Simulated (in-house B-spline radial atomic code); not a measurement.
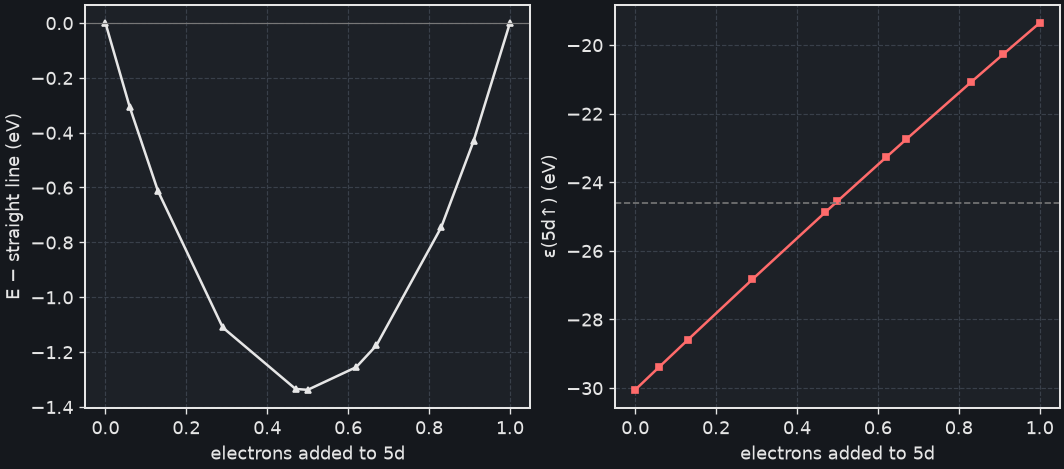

Computed with an in-house B-spline radial code: scalar-relativistic (spin-free one-electron X2C) LDA (Slater, VWN5), spin-polarised, spherical fractional occupations, Fermi nucleus, basis-set limit. The occupation of the 5d shell is varied from Ta³⁺ ([Xe] 4f14 5d2 (high spin)) to Ta²⁺ ([Xe] 4f14 5d3 (high spin)), with spherical fractional occupations. The plot shows the total energy less the straight line between the end points, and the eigenvalue of 5d↑ (the dashed line is minus the energy to take the whole electron out).

> Describe the curve.

The curve is convex (below the straight line), with the largest deviation among the points computed, −1.34 eV, at 0.5. The end points differ by 24.6 eV, the energy to take the electron out. The eigenvalue, which is the slope of the energy (Janak's theorem), moves from −30.1 eV at 0 to −19.4 eV at 1; for a straight line it would stay constant, and a parabola would sag by an eighth of this change, scaled to a whole electron, 1.34 eV. Convexity is the mark of the delocalisation error, which puts fractional charges too low; for p, d and f shells the spherical spreading of the fraction adds to it.

Run times: 11 timed runs behind this took 0.21 to 0.39 s of wall time each (median 0.24 s), on one thread (processor not recorded).
